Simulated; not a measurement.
# Optical absorption of AgI by LDA, PBEsol and PBE

AgI, hexagonal, space group P6₃mc (No. 186), with a = 4.590 Å and c = 7.520 Å. The same cell was run with LDA, PBEsol and PBE on 9 × 9 × 5 k-points with the bands interpolated in between, for independent particles. The plot shows ε₂ for a field across the optic axis.

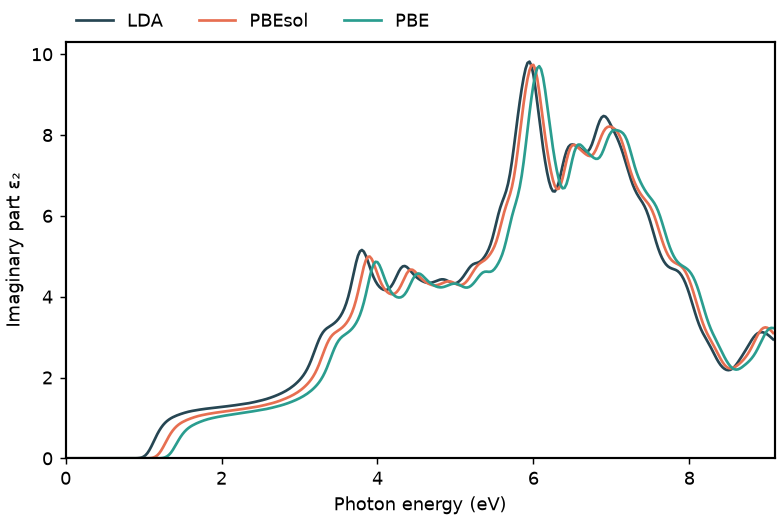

```
functional  smallest vertical gap (eV)  ε∞, field across the optic axis
       LDA                        1.09                             6.05
    PBEsol                        1.24                             5.82
       PBE                        1.38                             5.61
```

PBE opens the widest vertical gap, 1.38 eV, 0.29 eV more than LDA, and has the lowest ε∞. Moved up by 0.15 eV, the curve of LDA stays within 6 % of the tallest peak from that of PBE. Excitons are missing, so measured absorption is stronger near its onset. Local fields are left out. These functionals as a rule give too small a gap, while the missing spin–orbit coupling, sizeable for I, as a rule widens it.

Unless a measurement is named, the values are calculated.

What the underlying runs cost (SCF, optical response and bands, AgI, 4 atoms, k-mesh 6×6×3, cutoff 420 eV, dense mesh 9×9×5), all on 4 threads of Arm Neoverse V2, shared host:

| level | wall time |
| --- | --- |
| PBEsol | 67 s |
| LDA | 67 s |
| PBE | 66 s |
